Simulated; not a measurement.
# Work function of Mo(111): what the settings cost and change

Aim: the work function of Mo(111) across levels of theory at one geometry.

Method: plane-wave DFT, PBE, built-in PAW, in the first sound run; inputs show where later runs differ.

Experimental background.

For Mo (clean (111) face, a compiled value), “Anisotropic work function of elemental crystals” (2019, arxiv:1902.07811) quotes earlier work: work function (clean (111) face, a compiled value) 4.52 eV.

## 1. The starting structure

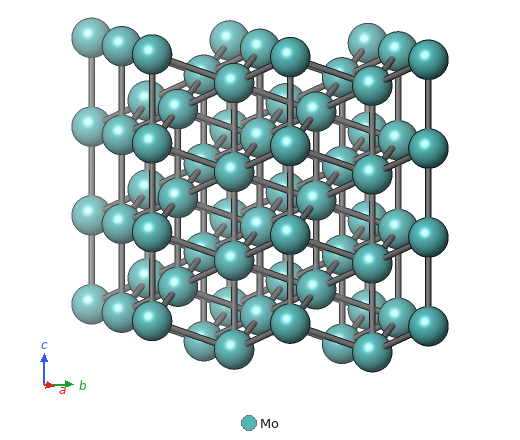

The cell as given, from the side, with the c axis up (molybdenum teal). 2×2×1 cells are drawn. Some periodic images of atoms are drawn too.

The cell holds 11 atoms: 11 Mo. Its edges and angles: a = 4.455 Å, b = 4.455 Å, c = 27.093 Å, α = 90.0°, β = 90.0°, γ = 60.0°. Vacuum lies along c.

## 2. Run, setting PBE, built-in PAW (420 eV)

A work function rests on the faint tail of the density, so the SCF threshold is tight. PBE on the default files comes first; the next runs keep the geometry and change functional or files, each at the cutoff that its files recommend; a relaxation and, for heavy metals, spin-orbit coupling close the ladder.

input.yaml

```yaml
crystal:
  lattice:
    - [4.4547727215, 0.0, 0.0]
    - [2.2273863607, 3.8579463449, 0.0]
    - [0.0, 0.0, 27.0932667397]
  atoms:
    - { symbol: Mo, position: [0.6666666667, 0.6666666667, 0.3321858559] }
    - { symbol: Mo, position: [0.0, 0.0, 0.3657486847] }
    - { symbol: Mo, position: [0.3333333333, 0.3333333333, 0.3993115135] }
    - { symbol: Mo, position: [0.6666666667, 0.6666666667, 0.4328743423] }
    - { symbol: Mo, position: [0.0, 0.0, 0.4664371712] }
    - { symbol: Mo, position: [0.3333333333, 0.3333333333, 0.5] }
    - { symbol: Mo, position: [0.6666666667, 0.6666666667, 0.5335628288] }
    - { symbol: Mo, position: [0.0, 0.0, 0.5671256577] }
    - { symbol: Mo, position: [0.3333333333, 0.3333333333, 0.6006884865] }
    - { symbol: Mo, position: [0.6666666667, 0.6666666667, 0.6342513153] }
    - { symbol: Mo, position: [0.0, 0.0, 0.6678141441] }
kpoints:
  mp_grid: { grid: [11, 11, 1] }
hamiltonian:
  xc: pbe
scf:
  occupations: { method: fermi_dirac, width: 0.1 }
  convergence: { dr2_threshold: 1.0e-09 }
efield:
  axis: 3
  dipole_correction: true
  ramp_position: 0.97
  ramp_width: 0.06
output:
  write_potential: true
  write_density: true
  volumetric_format: npy
  elf: true
```

Command:

```bash
> dft run input.yaml --threads 4 --pin off --max-ram 6144MiB --backend cpu --events-out ev --progress --plain --runs-dir out
```

Numbers of over 12 decimals in the logs are rounded to 6 here.

Output:

```text
Engine: dft, aarch64-unknown-linux-gnu
Pseudopotentials: kind: paw
Pseudopotential: Mo, paw, valence charge 14, recommended cutoff 420 eV (normal), Mo.paw
Functional definition: PBE
  parameter kappa = 0.804
  parameter beta = 0.066725
  exchange = pbe_x(kappa = kappa, mu = beta*pi^2/3)
  correlation = pbe_c(beta = beta)
Crystal: 11 atoms, lattice volume = 465.632 Å³
Basis set: ecut = 420 eV, 9133 PW (Γ)
Bands: 93, of which v1, the nominal top of the filled ones, is band 77 counted from 1 (76 counted from 0)
Symmetry: 6 space group operations
k-points: 16 of 121 (time reversal used)
Non-local potential: Mo, projectors of the file, l = 0: 3, l = 1: 2, l = 2: 2, l = 3: 1
PAW form: soft (Blöchl's): semilocal exchange-correlation on the pseudo side does not see the compensation charge
PAW one-centre angular grid: Mo, 590 points (default); XC on 64 Gauss nodes
Initial density: superposition of atomic densities (neutral atoms: chi_scale 0, normalization atom), corrected by the library's trained network
Initial wavefunctions: pseudopotential atomic-orbital guess
Functional: x = pbe(κ = 0.804, μ = 0.219515), c = pbe(β = 0.066725)
SCF iter   1: F=—  HF=-54509.226425 eV  |F-HF|=—  |Δ(HF+E_count)|=         —  Δρ=6.89e-3  dr2=1.62e0  ethr=1.77e-3  p=0.000 e·Å  D=6.46e-14 V/Å  ΔV_dip=-0.00 eV  dr2_dipole=2.29e-11  V_vac-E_F(+/−)=3.66/3.66 eV  ⟨swp⟩=8.8  Hψ=7064  notcnv=0
efield: sawtooth ramp at fractional position 0.9700 (set: `efield.ramp_position`, or a place that a band, a saddle search or an elastic batch's reference lends), width 0.0600; the density the first Hamiltonian is built on has a dipole p = 0.000 e·Å; the dipole correction subtracts the counter field D = 6.46e-14 V/Å, which shifts the + side's vacuum level by -0.00 eV against the − side's; the planar-averaged density in the ramp window peaks in size at 3.3e-6 e/Å³
preconditioner: auto → LDOS  [metal: Δε(μ)=0.051 eV  Ē_g=3.701 eV  σ=0.100 eV  W_gap=0.13  n_scr=96 (ndim 8)  ℏωp=14.0 eV  f_vac=0.551  D(μ)=9.86/eV (n_scr^D=70)  β→1.0]
SCF iter   2: F=—  HF=-54509.197691 eV  |F-HF|=—  |Δ(HF+E_count)|=   2.87e-2  Δρ=4.15e-3  dr2=2.04e-1  ethr=1.05e-3  p=0.000 e·Å  D=3.07e-7 V/Å  ΔV_dip=-0.00 eV  dr2_dipole=8.30e-10  V_vac-E_F(+/−)=3.68/3.68 eV  ⟨swp⟩=2.0  Hψ=1858  notcnv=0
SCF iter   3: F=—  HF=-54509.183927 eV  |F-HF|=—  |Δ(HF+E_count)|=   1.38e-2  Δρ=1.50e-3  dr2=2.62e-2  ethr=1.33e-4  p=0.000 e·Å  D=1.59e-6 V/Å  ΔV_dip=-0.00 eV  dr2_dipole=2.58e-11  V_vac-E_F(+/−)=3.68/3.68 eV  ⟨swp⟩=2.0  Hψ=2022  notcnv=0
SCF iter   4: F=—  HF=-54509.181716 eV  |F-HF|=—  |Δ(HF+E_count)|=   2.21e-3  Δρ=2.38e-4  dr2=5.68e-4  ethr=1.70e-5  p=0.000 e·Å  D=9.73e-7 V/Å  ΔV_dip=-0.00 eV  dr2_dipole=1.89e-10  V_vac-E_F(+/−)=3.69/3.69 eV  ⟨swp⟩=2.1  Hψ=1981  notcnv=0
SCF iter   5: F=—  HF=-54509.181685 eV  |F-HF|=—  |Δ(HF+E_count)|=   3.14e-5  Δρ=9.78e-5  dr2=1.34e-4  ethr=3.69e-7  p=0.000 e·Å  D=4.39e-7 V/Å  ΔV_dip=-0.00 eV  dr2_dipole=4.87e-11  V_vac-E_F(+/−)=3.70/3.70 eV  ⟨swp⟩=3.1  Hψ=2359  notcnv=0
SCF iter   6: F=—  HF=-54509.181690 eV  |F-HF|=—  |Δ(HF+E_count)|=   5.17e-6  Δρ=5.16e-5  dr2=2.71e-5  ethr=8.68e-8  p=0.000 e·Å  D=6.78e-8 V/Å  ΔV_dip=-0.00 eV  dr2_dipole=4.16e-12  V_vac-E_F(+/−)=3.70/3.70 eV  ⟨swp⟩=2.0  Hψ=1905  notcnv=0
SCF iter   7: F=—  HF=-54509.181678 eV  |F-HF|=—  |Δ(HF+E_count)|=   1.17e-5  Δρ=1.28e-5  dr2=2.47e-6  ethr=1.76e-8  p=-0.000 e·Å  D=-5.87e-8 V/Å  ΔV_dip=0.00 eV  dr2_dipole=6.00e-13  V_vac-E_F(+/−)=3.71/3.71 eV  ⟨swp⟩=2.1  Hψ=1981  notcnv=0
SCF iter   8: F=—  HF=-54509.182671 eV  |F-HF|=—  |Δ(HF+E_count)|=   9.92e-4  Δρ=5.35e-6  dr2=2.90e-7  ethr=1.60e-9  p=-0.000 e·Å  D=-3.71e-8 V/Å  ΔV_dip=0.00 eV  dr2_dipole=1.04e-11  V_vac-E_F(+/−)=3.71/3.71 eV  ⟨swp⟩=2.2  Hψ=2008  notcnv=0
SCF iter   9: F=—  HF=-54509.182671 eV  |F-HF|=—  |Δ(HF+E_count)|=   1.37e-7  Δρ=1.96e-6  dr2=3.96e-8  ethr=1.88e-10  p=-0.000 e·Å  D=-8.46e-9 V/Å  ΔV_dip=0.00 eV  dr2_dipole=3.77e-13  V_vac-E_F(+/−)=3.71/3.71 eV  ⟨swp⟩=3.0  Hψ=2412  notcnv=0
SCF iter  10: F=—  HF=-54509.182671 eV  |F-HF|=—  |Δ(HF+E_count)|=   2.82e-8  Δρ=6.83e-7  dr2=3.70e-9  ethr=2.57e-11  p=-0.000 e·Å  D=-1.90e-10 V/Å  ΔV_dip=0.00 eV  dr2_dipole=3.24e-14  V_vac-E_F(+/−)=3.71/3.71 eV  ⟨swp⟩=3.1  Hψ=2980  notcnv=0
SCF iter  11: F=-54509.182671 eV  HF=-54509.182671 eV  |F-HF|=1.31e-10  |Δ(HF+E_count)|=   2.58e-9  Δρ=2.20e-7  dr2=3.82e-10  ethr=1.00e-12  p=0.000 e·Å  D=5.37e-9 V/Å  ΔV_dip=-0.00 eV  dr2_dipole=3.22e-14  V_vac-E_F(+/−)=3.71/3.71 eV  ⟨swp⟩=6.1  Hψ=4125  notcnv=0
SCF 1 converged in 11 iterations: F = -54509.182671 eV  dr2 = 3.82e-10
  greatest PAW one-centre occupation: 0.998 electrons in one spin orbital (limit 2), on the Mo atom at site 9 (counted from 0), in its partial waves of l = 0
WARN: The output density's exchange-correlation potential varies sharply where the density is thin. Do not read a vacuum level from v_tot or v_xc, or from such a field of the output density. On a cell that repeats whose density bears no net charge and no dipole along the vacuum's axis use v_es (v_loc + v_h of the components); under efield.dipole_correction with no amplitude use v_es + v_field, which holds any externa [...]
SCF converged after 11 iterations
Free energy (F): -54509.182671 eV
Harris-Foulkes:  -54509.182671 eV  (|F-HF|=1.31e-10)
Internal energy: -54508.844898 eV  (E = F + TS)
E sigma→0 (E₀):  -54509.013785 eV
Entropy (-TS):   -0.337773 eV (-30.707 meV/atom)
Fermi energy:    5.477356 eV
Dipole field:    D = -0.000000 V/Å  (p = -0.000000 e·Å, saw-weighted, corrected)
Work function:   Φ+ = 3.7102 eV   Φ− = 3.7102 eV
Levels:          The Fermi level and band energies are counted from a zero that moves with the ramp; work functions are not
--- Per-component energies (eV) ---
  E_band       = -2979.868052
  E_kinetic    = 4832.483669
  E_local      = -232418.966212  (includes V_loc(G=0)·N_el)
  E_nonlocal   = 1576.163974
  E_hartree    = 113559.237042
  E_xc         = -2007.040907
  E_vxc        = -2503.608507  (∫ρ·V_xc dr)
  E_paw        = -35214.568479  (= ΣΔE_a)
  E_vpaw       = -1584.417914  (= ΣTr[D̂ρ^β])
  E_aug_tail   = 0.000469  (compensation charges beyond the density's cutoff)
  E_efield     = 0.000000  (sawtooth field / dipole correction)
  E_vefield    = 0.000000  (∫n·V_field dr)
  E_ewald      = 95163.845547
  E_smearing   = -0.337773  (= −TS)
  E_closure    = 0.000000  (closes the sum)
  Σ components = -54509.182671   (vs F -54509.182671, Δ=0.00e0)
--- Band table (eV; the first three rows and the last of 16) ---
  k-point 0: bands = [... 73 lower, 4.2669, 4.2669, 4.5166, 4.9440, 5.6582, 5.9282, 6.6708, 6.6708, ... 12 higher]
  k-point 1: bands = [... 73 lower, 4.3612, 4.3623, 4.5401, 4.9906, 5.6828, 5.9306, 6.5733, 6.6122, ... 12 higher]
  k-point 2: bands = [... 73 lower, 4.6146, 4.6533, 4.8258, 5.1646, 5.7654, 5.8913, 6.1531, 6.4616, ... 12 higher]
  k-point 15: bands = [... 73 lower, 4.8653, 4.8846, 5.1153, 5.2860, 5.6611, 5.6719, 5.9357, 6.0648, ... 12 higher]
```

Elapsed: 79 s, on 4 threads of Arm Neoverse N1, shared host; peak memory 1.5 GiB; 4.1 min of CPU time.

This step gave:

```
energy at zero smearing   : -54509.0138 eV
work function, upper face : 3.710 eV
```

Running mean over 0.9093 Å of the planar mean; the ramp of the sawtooth is left out. The electron's electrostatic potential energy less the Fermi level by z:

```csv
z (Å),electron's electrostatic potential energy less the Fermi level (eV)
4,3.71
5,3.71
6,3.68
7,3.40
8,0.626
9,-9.38
10,-12.5
11,-12.8
12,-12.8
13,-12.8
14,-12.8
15,-12.8
16,-12.8
17,-12.5
18,-10.1
19,-0.0944
20,3.33
21,3.67
22,3.71
23,3.71
```

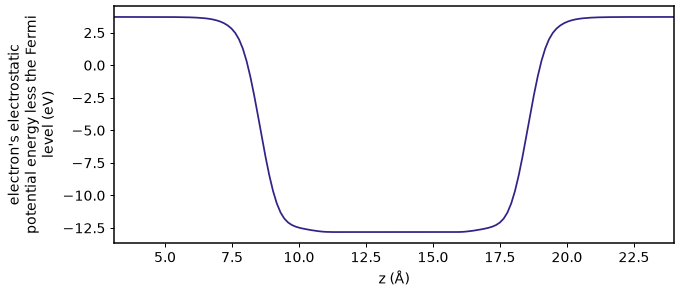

Electron's electrostatic potential energy less the Fermi level against z.

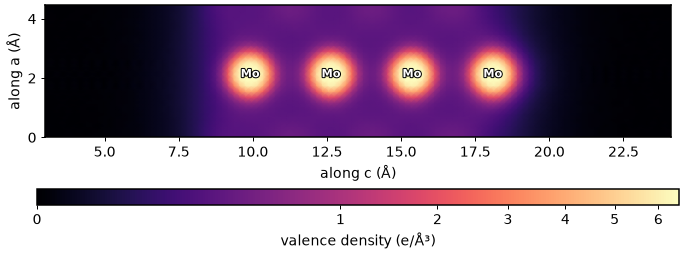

Valence density in the ca plane at fractional y = 0.000, with atoms of Mo within 0.2 Å of it. It is the smooth field of the valence electrons, not physical close to the nuclei. The map starts off the cell's origin, so that atoms lie inside it. The colour scale is stretched toward low values. The far vacuum is left out of the map.

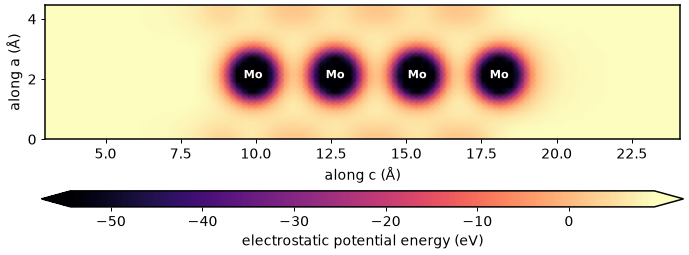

Electrostatic potential energy in the ca plane at fractional y = 0.000, with atoms of Mo within 0.2 Å of it. With pseudopotentials it is smooth inside the atoms' cores, unlike the true potential. The map starts off the cell's origin, so that atoms lie inside it. The far vacuum is left out of the map.

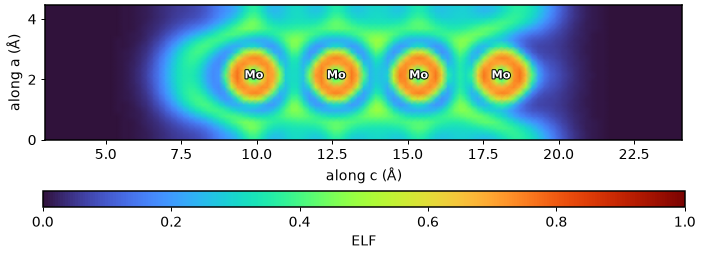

ELF in the ca plane at fractional y = 0.000, with atoms of Mo within 0.2 Å of it. It is the smooth field of the valence electrons, not physical close to the nuclei. The map starts off the cell's origin, so that atoms lie inside it. The far vacuum is left out of the map.

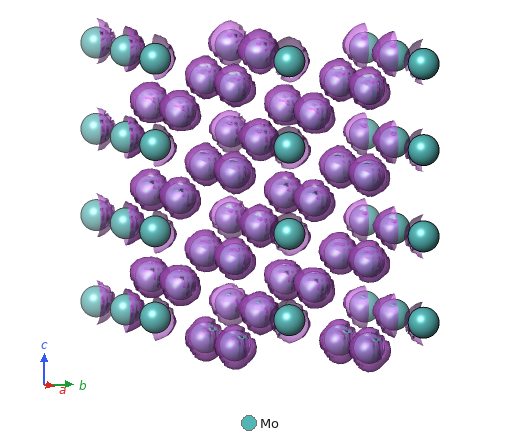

Surface of ELF = 0.69. 2×2×1 cells are drawn.

The work function is 3.710 eV.

## 3. Slab

This step: plane-wave DFT, LDA, built-in PAW.

input.yaml: that of step 2 with these lines changed.

```diff
@@ -20,3 +20,3 @@
 hamiltonian:
-  xc: pbe
+  xc: lda
 scf:
@@ -33,2 +33 @@
   volumetric_format: npy
-  elf: true
```

Output:

```text
[...]
Crystal: 11 atoms, lattice volume = 465.632 Å³
Basis set: ecut = 420 eV, 9133 PW (Γ)
Bands: 93, of which v1, the nominal top of the filled ones, is band 77 counted from 1 (76 counted from 0)
Symmetry: 6 space group operations
k-points: 16 of 121 (time reversal used)
[...]
k-point 0: bands = [... 73 lower, 3.9803, 3.9803, 4.2218, 4.6465, 5.3583, 5.6387, 6.3574, 6.3574, ... 12 higher]
  k-point 1: bands = [... 73 lower, 4.0747, 4.0753, 4.2466, 4.6952, 5.3831, 5.6410, 6.2577, 6.2987, ... 12 higher]
  k-point 2: bands = [... 73 lower, 4.3276, 4.3693, 4.5383, 4.8760, 5.4667, 5.6012, 5.8365, 6.1556, ... 12 higher]
  k-point 15: bands = [... 73 lower, 4.5730, 4.5930, 4.8171, 4.9897, 5.3565, 5.3738, 5.6333, 5.7605, ... 12 higher]
[key lines of the parts left out:]
SCF converged after 11 iterations
Free energy (F): -53262.850992 eV
Fermi energy:    5.183366 eV
Dipole field:    D = -0.000000 V/Å  (p = -0.000000 e·Å, saw-weighted, corrected)
Work function:   Φ+ = 4.0095 eV   Φ− = 4.0095 eV
```

Wall time 82 s (4 threads); peak memory 1.4 GiB.

The work function is 4.009 eV, +0.299 eV from the run “PBE, built-in PAW (420 eV)”, at 0.99 times its CPU time.

## 4. Run

This step: plane-wave DFT, PBEsol, built-in PAW.

input.yaml: that of step 3 with these lines changed.

```diff
@@ -20,3 +20,3 @@
 hamiltonian:
-  xc: lda
+  xc: pbesol
 scf:
```

Output:

```text
[...]
Crystal: 11 atoms, lattice volume = 465.632 Å³
Basis set: ecut = 420 eV, 9133 PW (Γ)
Bands: 93, of which v1, the nominal top of the filled ones, is band 77 counted from 1 (76 counted from 0)
Symmetry: 6 space group operations
k-points: 16 of 121 (time reversal used)
[...]
k-point 0: bands = [... 73 lower, 4.1630, 4.1630, 4.4167, 4.8437, 5.5676, 5.8298, 6.5612, 6.5612, ... 12 higher]
  k-point 1: bands = [... 73 lower, 4.2553, 4.2585, 4.4397, 4.8902, 5.5913, 5.8322, 6.4618, 6.5026, ... 12 higher]
  k-point 2: bands = [... 73 lower, 4.5111, 4.5445, 4.7231, 5.0627, 5.6710, 5.7931, 6.0386, 6.3540, ... 12 higher]
  k-point 15: bands = [... 73 lower, 4.7519, 4.7713, 4.9987, 5.1714, 5.5503, 5.5604, 5.8281, 5.9557, ... 12 higher]
[key lines of the parts left out:]
SCF converged after 11 iterations
Free energy (F): -53864.091161 eV
Fermi energy:    5.369305 eV
Dipole field:    D = -0.000000 V/Å  (p = -0.000000 e·Å, saw-weighted, corrected)
Work function:   Φ+ = 3.7948 eV   Φ− = 3.7948 eV
```

Wall time 83 s (4 threads); peak memory 1.5 GiB.

The work function is 3.795 eV, +0.085 eV from the run “PBE, built-in PAW (420 eV)”, at 1.0 times its CPU time.

## 5. Slab

This step: plane-wave DFT, RPBE, built-in PAW.

input.yaml: that of step 4 with these lines changed.

```diff
@@ -20,3 +20,3 @@
 hamiltonian:
-  xc: pbesol
+  xc: rpbe
 scf:
```

Output:

```text
[...]
Crystal: 11 atoms, lattice volume = 465.632 Å³
Basis set: ecut = 420 eV, 9133 PW (Γ)
Bands: 93, of which v1, the nominal top of the filled ones, is band 77 counted from 1 (76 counted from 0)
Symmetry: 6 space group operations
k-points: 16 of 121 (time reversal used)
[...]
k-point 0: bands = [... 73 lower, 4.3892, 4.3892, 4.6432, 5.0782, 5.7963, 6.0520, 6.8032, 6.8032, ... 12 higher]
  k-point 1: bands = [... 73 lower, 4.4838, 4.4850, 4.6660, 5.1234, 5.8205, 6.0544, 6.7055, 6.7446, ... 12 higher]
  k-point 2: bands = [... 73 lower, 4.7376, 4.7763, 4.9498, 5.2930, 5.9014, 6.0157, 6.2849, 6.5916, ... 12 higher]
  k-point 15: bands = [... 73 lower, 4.9895, 5.0084, 5.2446, 5.4139, 5.7914, 5.8009, 6.0663, 6.1938, ... 12 higher]
[key lines of the parts left out:]
SCF converged after 11 iterations
Free energy (F): -54586.740863 eV
Fermi energy:    5.604896 eV
Dipole field:    D = -0.000000 V/Å  (p = -0.000001 e·Å, saw-weighted, corrected)
Work function:   Φ+ = 3.5502 eV   Φ− = 3.5502 eV
```

Wall time 82 s (4 threads); peak memory 1.5 GiB.

The work function is 3.550 eV, -0.160 eV from the run “PBE, built-in PAW (420 eV)”, at 1.0 times its CPU time.

## 6. Run

This step: plane-wave DFT, r2SCAN, built-in PAW.

input.yaml: that of step 5 with these lines changed.

```diff
@@ -20,3 +20,3 @@
 hamiltonian:
-  xc: rpbe
+  xc: r2scan
 scf:
```

Output:

```text
[...]
Crystal: 11 atoms, lattice volume = 465.632 Å³
Basis set: ecut = 500 eV, 11733 PW (Γ), exchange–correlation on 144×144×800 points (64 copies of the dense FFT grid, shifted against one another)
Bands: 93, of which v1, the nominal top of the filled ones, is band 77 counted from 1 (76 counted from 0)
Symmetry: 6 space group operations
[...]
k-point 0: bands = [... 73 lower, 4.1663, 4.1663, 4.4619, 4.9196, 5.6808, 5.9409, 6.8168, 6.8168, ... 12 higher]
  k-point 1: bands = [... 73 lower, 4.2660, 4.2690, 4.4808, 4.9636, 5.7064, 5.9446, 6.7234, 6.7533, ... 12 higher]
  k-point 2: bands = [... 73 lower, 4.5299, 4.5695, 4.7540, 5.1264, 5.7915, 5.9058, 6.2908, 6.5508, ... 12 higher]
  k-point 15: bands = [... 73 lower, 4.8100, 4.8251, 5.0629, 5.2470, 5.6903, 5.7139, 5.9830, 6.1264, ... 12 higher]
[key lines of the parts left out:]
SCF converged after 12 iterations
Free energy (F): -54635.919625 eV
Fermi energy:    5.466864 eV
Dipole field:    D = 0.000000 V/Å  (p = 0.000000 e·Å, saw-weighted, corrected)
Work function:   Φ+ = 3.6937 eV   Φ− = 3.6937 eV
```

The job ended after 2.6 min (4 threads; peak memory 2.5 GiB; 8.3 min of CPU time).

The work function is 3.694 eV, -0.017 eV from the run “PBE, built-in PAW (420 eV)”, at 2.0 times its CPU time.

## 7. Run

This step: plane-wave DFT, PBE, JTH PAW.

input.yaml: that of step 6 with these lines changed.

```diff
@@ -20,3 +20,4 @@
 hamiltonian:
-  xc: r2scan
+  xc: pbe
+  pseudopotentials: { kind: paw, source: jth }
 scf:
```

Output:

```text
[...]
k-point 0: bands = [... 73 lower, 4.1745, 4.1745, 4.4225, 4.8466, 5.5607, 5.8335, 6.5752, 6.5752, ... 12 higher]
  k-point 1: bands = [... 73 lower, 4.2677, 4.2699, 4.4465, 4.8933, 5.5853, 5.8359, 6.4781, 6.5168, ... 12 higher]
  k-point 2: bands = [... 73 lower, 4.5215, 4.5574, 4.7322, 5.0676, 5.6682, 5.7966, 6.0587, 6.3670, ... 12 higher]
  k-point 15: bands = [... 73 lower, 4.7698, 4.7888, 5.0163, 5.1883, 5.5654, 5.5749, 5.8401, 5.9706, ... 12 higher]
[key lines of the parts left out:]
SCF converged after 13 iterations
Free energy (F): -54456.919872 eV
Fermi energy:    5.381263 eV
Dipole field:    D = 0.000000 V/Å  (p = 0.000001 e·Å, saw-weighted, corrected)
Work function:   Φ+ = 3.7112 eV   Φ− = 3.7112 eV
```

It took 13 min on 4 threads; peak memory 5.1 GiB.

The work function is 3.711 eV, +0.001 eV from the run “PBE, built-in PAW (420 eV)”, at 8.0 times its CPU time.

## 8. Slab

This step: plane-wave DFT, PBE, norm-conserving.

input.yaml: that of step 7 with these lines changed.

```diff
@@ -21,3 +21,3 @@
   xc: pbe
-  pseudopotentials: { kind: paw, source: jth }
+  pseudopotentials: { kind: nc }
 scf:
```

Output:

```text
[...]
Crystal: 11 atoms, lattice volume = 465.632 Å³
Basis set: ecut = 1088.45545 eV, 37783 PW (Γ)
Bands: 93, of which v1, the nominal top of the filled ones, is band 77 counted from 1 (76 counted from 0)
Symmetry: 6 space group operations
k-points: 16 of 121 (time reversal used)
[...]
k-point 0: bands = [... 73 lower, 4.3682, 4.3682, 4.6187, 5.0444, 5.7592, 6.0292, 6.7696, 6.7696, ... 12 higher]
  k-point 1: bands = [... 73 lower, 4.4623, 4.4638, 4.6419, 5.0910, 5.7836, 6.0316, 6.6720, 6.7112, ... 12 higher]
  k-point 2: bands = [... 73 lower, 4.7163, 4.7542, 4.9274, 5.2652, 5.8660, 5.9923, 6.2514, 6.5610, ... 12 higher]
  k-point 15: bands = [... 73 lower, 4.9649, 4.9843, 5.2151, 5.3860, 5.7598, 5.7714, 6.0352, 6.1638, ... 12 higher]
[key lines of the parts left out:]
SCF converged after 12 iterations
Free energy (F): -21023.279222 eV
Fermi energy:    5.577358 eV
Dipole field:    D = -0.000000 V/Å  (p = -0.000001 e·Å, saw-weighted, corrected)
Work function:   Φ+ = 3.7101 eV   Φ− = 3.7101 eV
```

Run time: 5.5 min. Hardware: 4 threads; peak memory 4.7 GiB; 19 min of CPU time.

The work function is 3.710 eV, -0.000 eV from the run “PBE, built-in PAW (420 eV)”, at 4.7 times its CPU time.

[end of part 1 of 2]

[Logs are printed without paths, hosts, clocks, repeated set-up lines and the standing remarks that a program may print on its own settings, such as how far it seeks lower states.]

[Hosts, paths, dates, database ids (printed as entryN), source tags and the programs' standing remarks are cut or masked in the printed files.]

[Maps of the electrostatic potential energy from the program leave out the sawtooth potential of an applied field or a dipole correction, so their vacuum need not be flat; planar profiles and work functions include it.]
